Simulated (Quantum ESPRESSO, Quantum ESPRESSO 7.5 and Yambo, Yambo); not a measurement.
**Quasiparticle gap of AlAs (F-43m) in Yambo**

Aim: the G0W0 gap of AlAs (F-43m) on PBE, step by step.

Method: PBE and many-body steps on it, plane waves, in Quantum ESPRESSO 7.5 and Yambo 5.3.0.

**What was measured.**

- Gap 3.018 eV: lowest direct gap at Gamma; earlier measurement quoted from literature, technique not stated; 300 K; bulk crystal (pure AlAs, literature value used as model input) (quoted in “Simultaneous Measurement of Mid-Infrared Refractive Indices in Thin-Film Heterostructures: Methodology and Results for GaAs/AlGaAs”, 2023, arxiv:2301.08293).

### 1. The starting structure

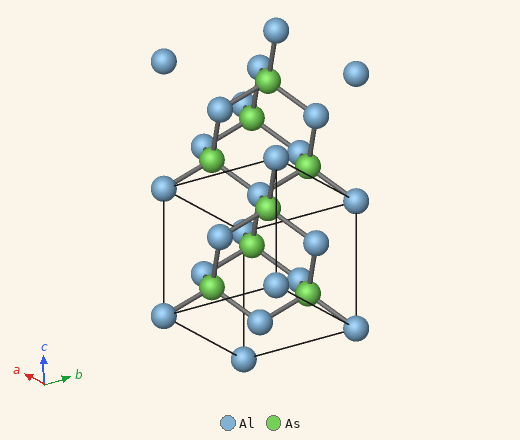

The cell as given, from a free direction (aluminium light blue, arsenic green). 1×1×2 cells are drawn. This picture shows the conventional cell, with its axes. Bonds to atoms that aren't drawn are left out. Some periodic images of atoms are drawn too.

The cell and positions come from the Crystallography Open Database and are kept as given unless a step says otherwise.

### 2. Ground state

This step: Quantum ESPRESSO 7.5; DFT, PBE, plane waves, norm-conserving pseudopotentials.

The ground-state density comes first.

File pw.in:

```
&control
  calculation = 'scf'
  prefix = 'x'
  outdir = 'o'
  pseudo_dir = 'pseudo'
/
&system
  ibrav = 0
  nat = 2
  ntyp = 2
  ecutwfc = 76.0
  nbnd = 14
  force_symmorphic = .true.
/
&electrons
  conv_thr = 1e-10
  electron_maxstep = 80
  mixing_beta = 0.5
/
ATOMIC_SPECIES
  Al 26.982 Al.upf
  As 74.922 As.upf
CELL_PARAMETERS angstrom
  0.0000000000 2.8304000000 2.8304000000
  2.8304000000 0.0000000000 2.8304000000
  2.8304000000 2.8304000000 -0.0000000000
ATOMIC_POSITIONS crystal
  Al 0.0000000000 0.0000000000 0.0000000000
  As 0.2500000000 0.2500000000 0.2500000000
K_POINTS automatic
  6 6 6 0 0 0
```

The run is started by

```console
$ OMP_NUM_THREADS=1 mpirun -n 4 pw.x -nk 4 -in pw.in > pw.out
```

Output:

```text
Program PWSCF v.7.5 starts

     This program is part of the open-source Quantum ESPRESSO suite
     for quantum simulation of materials; please cite
         "P. Giannozzi et al., J. Phys.:Condens. Matter 21 395502 (2009);
         "P. Giannozzi et al., J. Phys.:Condens. Matter 29 465901 (2017);
         "P. Giannozzi et al., J. Chem. Phys. 152 154105 (2020);
     in publications or presentations arising from this work. More details at
     Message from routine setup:
     using ibrav=0 with symmetry is DISCOURAGED, use correct ibrav instead

     G-vector sticks info

     bravais-lattice index     =            0
     lattice parameter (alat)  =       7.5642  a.u.
     unit-cell volume          =     306.0343 (a.u.)^3
     number of atoms/cell      =            2
     number of atomic types    =            2
     number of electrons       =        18.00
     number of Kohn-Sham states=           14
     kinetic-energy cutoff     =      76.0000  Ry
     charge density cutoff     =     304.0000  Ry
     scf convergence threshold =      1.0E-10
     mixing beta               =       0.5000
     number of iterations used =            8  plain     mixing
     Exchange-correlation= PBE
                           (   1   4   3   4   0   0   0)

     celldm(1)=   7.564177  celldm(2)=   0.000000  celldm(3)=   0.000000
     celldm(4)=   0.000000  celldm(5)=   0.000000  celldm(6)=   0.000000

     crystal axes: (cart. coord. in units of alat)
               a(1) = (   0.000000   0.707107   0.707107 )
               a(2) = (   0.707107   0.000000   0.707107 )
               a(3) = (   0.707107   0.707107  -0.000000 )

     reciprocal axes: (cart. coord. in units 2 pi/alat)
               b(1) = ( -0.707107  0.707107  0.707107 )
               b(2) = (  0.707107 -0.707107  0.707107 )
               b(3) = (  0.707107  0.707107 -0.707107 )
     Pseudo is Norm-conserving + core correction, Zval =  3.0
     Generated using ONCVPSP code by D. R. Hamann
     Using radial grid of 1876 points,  6 beta functions with:
     Pseudo is Norm-conserving + core correction, Zval = 15.0
     Generated using ONCVPSP code by D. R. Hamann
     Using radial grid of 1358 points,  6 beta functions with:
     Al                3.00    26.98200     Al( 1.00)
     As               15.00    74.92200     As( 1.00)

     24 Sym. Ops. (no inversion) found

   Cartesian axes

     site n.     atom                  positions (alat units)
         1        Al     tau(   1) = (   0.0000000   0.0000000   0.0000000  )
         2        As     tau(   2) = (   0.3535534   0.3535534   0.3535534  )

     number of k points=    16
                       cart. coord. in units 2pi/alat
        k(    1) = (   0.0000000   0.0000000   0.0000000), wk =   0.0092593
        k(    2) = (   0.1178511   0.1178511  -0.1178511), wk =   0.0740741
        k(    3) = (   0.2357023   0.2357023  -0.2357023), wk =   0.0740741
        k(    4) = (  -0.3535534  -0.3535534   0.3535534), wk =   0.0370370
        k(    5) = (   0.2357023   0.0000000  -0.0000000), wk =   0.0555556
        k(    6) = (   0.3535534   0.1178511  -0.1178511), wk =   0.2222222
        k(    7) = (  -0.2357023  -0.4714045   0.4714045), wk =   0.2222222
        k(    8) = (  -0.1178511  -0.3535534   0.3535534), wk =   0.2222222
        k(    9) = (   0.0000000  -0.2357023   0.2357023), wk =   0.1111111
        k(   10) = (   0.4714045   0.0000000  -0.0000000), wk =   0.0555556
     [... 4 further rows ...]
        k(   15) = (  -0.1178511  -0.3535534   0.5892557), wk =   0.2222222
        k(   16) = (  -0.7071068   0.2357023   0.0000000), wk =   0.1111111

     Dense  grid:    27317 G-vectors     FFT dimensions: (  45,  45,  45)

     Initial potential from superposition of free atoms

     starting charge      17.9973, renormalised to      18.0000
     Starting wfcs are   13 randomized atomic wfcs +    1 random wfcs

     per-process dynamical memory:    24.5 Mb

     Self-consistent Calculation

     iteration #  1     ecut=    76.00 Ry     beta= 0.50

     Threshold (ethr) on eigenvalues was too large:
     Diagonalizing with lowered threshold

     total energy              =    -216.83202869 Ry
     estimated scf accuracy    <       0.06482103 Ry

     iteration #  2     ecut=    76.00 Ry     beta= 0.50

     total energy              =    -216.83790186 Ry
     estimated scf accuracy    <       0.00694538 Ry

     iteration #  3     ecut=    76.00 Ry     beta= 0.50

     total energy              =    -216.83811249 Ry
     estimated scf accuracy    <       0.00089558 Ry

     iteration #  4     ecut=    76.00 Ry     beta= 0.50

     total energy              =    -216.83816217 Ry
     estimated scf accuracy    <       0.00002038 Ry

     iteration #  5     ecut=    76.00 Ry     beta= 0.50

     total energy              =    -216.83816659 Ry
     estimated scf accuracy    <       0.00000077 Ry

     iteration #  6     ecut=    76.00 Ry     beta= 0.50

     total energy              =    -216.83816683 Ry
     estimated scf accuracy    <       0.00000005 Ry

     iteration #  7     ecut=    76.00 Ry     beta= 0.50

     total energy              =    -216.83816684 Ry
     estimated scf accuracy    <       0.00000002 Ry

     iteration #  8     ecut=    76.00 Ry     beta= 0.50

     total energy              =    -216.83816684 Ry
     estimated scf accuracy    <          6.4E-09 Ry

     iteration #  9     ecut=    76.00 Ry     beta= 0.50

     total energy              =    -216.83816684 Ry
     estimated scf accuracy    <          9.9E-10 Ry

     iteration # 10     ecut=    76.00 Ry     beta= 0.50

     total energy              =    -216.83816684 Ry
     estimated scf accuracy    <          3.3E-10 Ry

     iteration # 11     ecut=    76.00 Ry     beta= 0.50

     total energy              =    -216.83816684 Ry
     estimated scf accuracy    <          1.9E-10 Ry

     iteration # 12     ecut=    76.00 Ry     beta= 0.50

     End of self-consistent calculation

          k = 0.0000 0.0000 0.0000 (  3479 PWs)   bands (ev):

   -27.9514 -27.9514 -27.9514 -27.9402 -27.9402  -5.3642   6.5055   6.5055
     6.5055   8.5505  10.7992  10.7992  10.7992  15.5501

          k = 0.1179 0.1179-0.1179 (  3443 PWs)   bands (ev):

   -27.9513 -27.9509 -27.9509 -27.9398 -27.9398  -5.0965   4.4093   6.2427
     6.2427   9.3270  11.2357  11.2357  11.7020  14.7626

          k = 0.2357 0.2357-0.2357 (  3428 PWs)   bands (ev):

   -27.9510 -27.9505 -27.9505 -27.9397 -27.9397  -4.4190   2.0154   5.8425
     5.8425   8.8738  11.3737  11.3737  14.0071  15.5776

          k =-0.3536-0.3536 0.3536 (  3426 PWs)   bands (ev):

     [... further k-points ...]

     highest occupied, lowest unoccupied level (ev):     6.5055    7.9419

!    total energy              =    -216.83816684 Ry
     estimated scf accuracy    <          6.4E-12 Ry

     The total energy is the sum of the following terms:
     one-electron contribution =    -135.01285464 Ry
     hartree contribution      =      74.92242100 Ry
     xc contribution           =     -49.70900715 Ry
     ewald contribution        =    -107.03872604 Ry

     convergence has been achieved in  12 iterations

     XML data file, charge density, pseudopotentials, collected wavefunctions

=------------------------------------------------------------------------------=
   JOB DONE.
=------------------------------------------------------------------------------=
```

Elapsed: 6 s, on 4 MPI ranks of Arm Neoverse V1, shared host; peak memory 0.24 GiB; 24 s of CPU time.

This step gave:

| Property | Result |
| --- | --- |
| total energy | -2950.2336 eV |
| gap | 1.436 eV |
| k of the valence top | 0, 0, 0 |
| k of the conduction bottom | 0, -0.5, -0.5 |
| least direct gap | 2.045 eV |

The gap is indirect, with the least direct gap 0.61 eV higher.

### 3. Bands along the symmetry lines

The cheap functional maps the bands first; the places of the edges decide which points the dearer methods must see.

File pw.in:

```
&control
  calculation = 'bands'
  prefix = 'x'
  outdir = 'o'
  pseudo_dir = 'pseudo'
/
&system
  ibrav = 0
  nat = 2
  ntyp = 2
  ecutwfc = 76.0
  nbnd = 15
  force_symmorphic = .true.
/
&electrons
  conv_thr = 1e-9
  electron_maxstep = 80
  diago_full_acc = .true.
  diago_thr_init = 5e-6
/
ATOMIC_SPECIES
  Al 26.982 Al.upf
  As 74.922 As.upf
CELL_PARAMETERS angstrom
  0.0000000000 2.8304000000 2.8304000000
  2.8304000000 0.0000000000 2.8304000000
  2.8304000000 2.8304000000 -0.0000000000
ATOMIC_POSITIONS crystal
  Al 0.0000000000 0.0000000000 0.0000000000
  As 0.2500000000 0.2500000000 0.2500000000
K_POINTS crystal
  50
  0.00000000 0.00000000 0.00000000 1
  -0.06250000 -0.06250000 0.00000000 1
  -0.12500000 -0.12500000 0.00000000 1
  -0.18750000 -0.18750000 0.00000000 1
  -0.25000000 -0.25000000 0.00000000 1
  -0.31250000 -0.31250000 0.00000000 1
  -0.37500000 -0.37500000 0.00000000 1
  -0.43750000 -0.43750000 0.00000000 1
  -0.50000000 -0.50000000 0.00000000 1
  -0.48437500 -0.48437500 0.03125000 1
  -0.46875000 -0.46875000 0.06250000 1
  -0.45312500 -0.45312500 0.09375000 1
  -0.43750000 -0.43750000 0.12500000 1
  -0.42187500 -0.42187500 0.15625000 1
  -0.40625000 -0.40625000 0.18750000 1
  -0.39062500 -0.39062500 0.21875000 1
  -0.37500000 -0.37500000 0.25000000 1
  -0.37500000 0.00000000 0.37500000 1
  -0.32812500 0.00000000 0.32812500 1
  -0.28125000 0.00000000 0.28125000 1
  -0.23437500 0.00000000 0.23437500 1
  -0.18750000 0.00000000 0.18750000 1
  -0.14062500 0.00000000 0.14062500 1
  -0.09375000 0.00000000 0.09375000 1
  -0.04687500 0.00000000 0.04687500 1
  0.00000000 0.00000000 0.00000000 1
  0.00000000 0.00000000 0.06250000 1
  0.00000000 0.00000000 0.12500000 1
  0.00000000 0.00000000 0.18750000 1
  0.00000000 0.00000000 0.25000000 1
  0.00000000 0.00000000 0.31250000 1
  0.00000000 0.00000000 0.37500000 1
  0.00000000 0.00000000 0.43750000 1
  -0.00000000 -0.00000000 0.50000000 1
  -0.06250000 -0.03125000 0.46875000 1
  -0.12500000 -0.06250000 0.43750000 1
  -0.18750000 -0.09375000 0.40625000 1
  -0.25000000 -0.12500000 0.37500000 1
  -0.31250000 -0.15625000 0.34375000 1
  -0.37500000 -0.18750000 0.31250000 1
  -0.43750000 -0.21875000 0.28125000 1
  -0.50000000 -0.25000000 0.25000000 1
  -0.50000000 -0.28125000 0.21875000 1
  -0.50000000 -0.31250000 0.18750000 1
  -0.50000000 -0.34375000 0.15625000 1
  -0.50000000 -0.37500000 0.12500000 1
  -0.50000000 -0.40625000 0.09375000 1
  -0.50000000 -0.43750000 0.06250000 1
  -0.50000000 -0.46875000 0.03125000 1
  -0.50000000 -0.50000000 0.00000000 1
```

Output:

```text
[banner, memory and clock lines left out]
Program PWSCF v.7.5 starts

     Atomic positions and unit cell read from directory:
     o/x.save/

     Message from routine setup:
     using ibrav=0 with symmetry is DISCOURAGED, use correct ibrav instead

     G-vector sticks info

     bravais-lattice index     =            0
     lattice parameter (alat)  =       7.5642  a.u.
     unit-cell volume          =     306.0343 (a.u.)^3
     number of atoms/cell      =            2
     number of atomic types    =            2
     number of electrons       =        18.00
     number of Kohn-Sham states=           15
     kinetic-energy cutoff     =      76.0000  Ry
     charge density cutoff     =     304.0000  Ry
     Exchange-correlation= PBE
                           (   1   4   3   4   0   0   0)

     celldm(1)=   7.564177  celldm(2)=   0.000000  celldm(3)=   0.000000
     celldm(4)=   0.000000  celldm(5)=   0.000000  celldm(6)=   0.000000

     crystal axes: (cart. coord. in units of alat)
               a(1) = (   0.000000   0.707107   0.707107 )
               a(2) = (   0.707107   0.000000   0.707107 )
               a(3) = (   0.707107   0.707107  -0.000000 )

     reciprocal axes: (cart. coord. in units 2 pi/alat)
               b(1) = ( -0.707107  0.707107  0.707107 )
               b(2) = (  0.707107 -0.707107  0.707107 )
               b(3) = (  0.707107  0.707107 -0.707107 )
     Pseudo is Norm-conserving + core correction, Zval =  3.0
     Generated using ONCVPSP code by D. R. Hamann
     Using radial grid of 1876 points,  6 beta functions with:
     Pseudo is Norm-conserving + core correction, Zval = 15.0
     Generated using ONCVPSP code by D. R. Hamann
     Using radial grid of 1358 points,  6 beta functions with:
     Al                3.00    26.98200     Al( 1.00)
     As               15.00    74.92200     As( 1.00)

     24 Sym. Ops. (no inversion) found

   Cartesian axes

     site n.     atom                  positions (alat units)
         1        Al     tau(   1) = (   0.0000000   0.0000000   0.0000000  )
         2        As     tau(   2) = (   0.3535534   0.3535534   0.3535534  )

     number of k points=    50
                       cart. coord. in units 2pi/alat
        k(    1) = (   0.0000000   0.0000000   0.0000000), wk =   0.0400000
        k(    2) = (   0.0000000   0.0000000  -0.0883883), wk =   0.0400000
        k(    3) = (   0.0000000   0.0000000  -0.1767767), wk =   0.0400000
[...]
[... 38 further rows ...]
        k(   49) = (   0.0441942  -0.0000000  -0.7071068), wk =   0.0400000
        k(   50) = (   0.0000000   0.0000000  -0.7071068), wk =   0.0400000

     Dense  grid:    27317 G-vectors     FFT dimensions: (  45,  45,  45)

     The potential is recalculated from file :
     o/x.save/charge-density

     Starting wfcs are   13 randomized atomic wfcs +    2 random wfcs

     Band Structure Calculation

     End of band structure calculation

          k = 0.0000 0.0000 0.0000 (  3479 PWs)   bands (ev):

   -27.9514 -27.9514 -27.9514 -27.9402 -27.9402  -5.3642   6.5055   6.5055
     6.5055   8.5505  10.7992  10.7992  10.7992  15.5501  15.5502

          k = 0.0000 0.0000-0.0884 (  3447 PWs)   bands (ev):

   -27.9513 -27.9510 -27.9510 -27.9400 -27.9400  -5.3127   6.0180   6.3611
     6.3611   9.0644  10.6095  11.0223  11.0223  14.9259  15.6205

          k = 0.0000 0.0000-0.1768 (  3439 PWs)   bands (ev):

   -27.9513 -27.9508 -27.9508 -27.9399 -27.9399  -5.1603   5.1254   6.0070
     6.0070   9.9651  10.1578  11.6090  11.6090  13.9042  15.8269

          k =-0.0000 0.0000-0.2652 (  3439 PWs)   bands (ev):

[...]
k = 0.0000 0.0000-0.3536 (  3479 PWs)   bands (ev):

[...]
k = 0.0000-0.0000-0.4419 (  3435 PWs)   bands (ev):

[...]
k =-0.0000 0.0000-0.5303 (  3423 PWs)   bands (ev):

[...]
k = 0.0000-0.0000-0.6187 (  3418 PWs)   bands (ev):

[...]
k = 0.5303-0.0000-0.5303 (  3430 PWs)   bands (ev):

[...]
k = 0.0000 0.0000 0.0000 (  3479 PWs)   bands (ev):

[...]
k = 0.1326 0.0000-0.7071 (  3402 PWs)   bands (ev):

[...]
k = 0.0884-0.0000-0.7071 (  3412 PWs)   bands (ev):

[...]
k = 0.0442-0.0000-0.7071 (  3398 PWs)   bands (ev):

   -27.9521 -27.9491 -27.9489 -27.9402 -27.9388  -3.3981   1.0900   4.2901
     4.3006   8.0181   8.8853  16.6169  16.8033  17.9232  19.0723

          k = 0.0000 0.0000-0.7071 (  3378 PWs)   bands (ev):

   -27.9521 -27.9488 -27.9488 -27.9401 -27.9387  -3.3993   1.0797   4.3329
     4.3329   7.9419   8.8067  16.8308  16.8309  18.2616  19.1700

     XML data file, pseudopotentials, collected wavefunctions
```

The job ended after 5 s (4 MPI ranks; peak memory 0.22 GiB; 20 s of CPU time).

This step gave:

```
gap                        : 1.436 eV
k of the valence top       : 0, 0, 0
k of the conduction bottom : -0.5, -0.5, 0
least direct gap           : 2.045 eV
```

The gap is 1.436 eV, as in the run before at this level.

Electronic bands along the path, in eV, zero at the top of the highest filled band:

```
    point  band 6  band 7  band 8  band 9  band 10  band 11  band 12  band 13
        Γ  -11.87    0.00    0.00    0.00     2.04     4.29     4.29     4.29
        X   -9.90   -5.43   -2.17   -2.17     1.44     2.30    10.33    10.33
        U   -9.94   -5.17   -3.41   -1.80     2.24     4.98     8.18     8.33
jump to K   -9.94   -5.17   -3.41   -1.80     2.24     4.98     8.18     8.33
        Γ  -11.87    0.00    0.00    0.00     2.04     4.29     4.29     4.29
        L  -10.45   -5.57   -0.82   -0.82     2.14     4.69     4.69     7.76
        W   -9.87   -5.08   -3.18   -2.82     4.33     5.65     5.71     6.07
        X   -9.90   -5.43   -2.17   -2.17     1.44     2.30    10.33    10.33
```

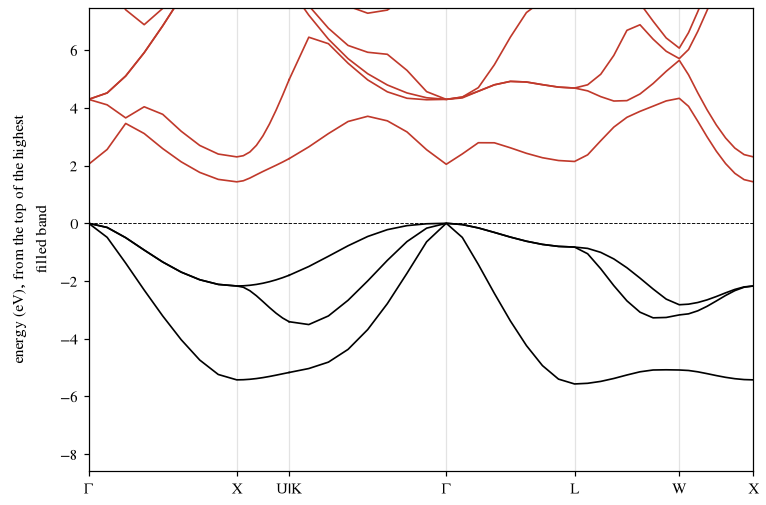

Electronic bands along the path; lines of filled and empty bands in two colours.

[end of part 1 of 3]

[Paths, hosts, dates, memory and timing lines, banners, echoed tables and standing remarks are left out of the program output.]

[Logs are printed without paths, hosts, clocks, repeated set-up lines and the standing remarks that a program may print on its own settings, such as how far it seeks lower states.]

[Runs of the session that timed out or met a known fault of the program may be left out.]

[Hosts, paths, dates, database ids (printed as entryN), source tags and the programs' standing remarks are cut or masked in the printed files.]
